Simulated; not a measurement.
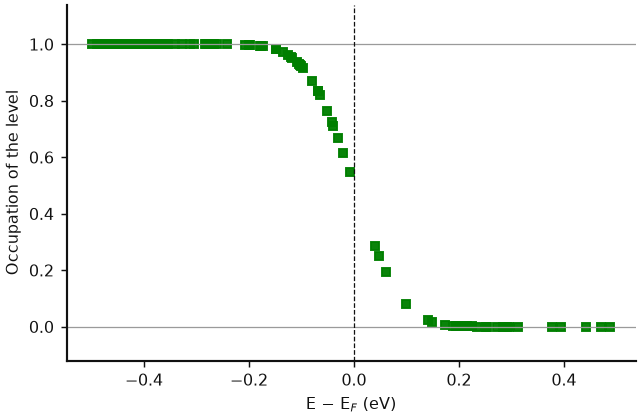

Occupations of the one-electron levels of the k mesh against their energy, from a run on Mg3Co, space group Fm-3m (No. 225), 8 atoms in the cell, with the program.

Name the smearing function and its width.

Answer. Gaussian smearing with a width of 0.1 eV. The occupations stay between 0 and 1 and die off fast, as an error function; the slope at the Fermi level is 1/(√π × width).

Run time: the run behind this (8 atoms in its input) took 32 s of wall time on one thread of Arm Neoverse V2. The host was shared, and the program was a development build.
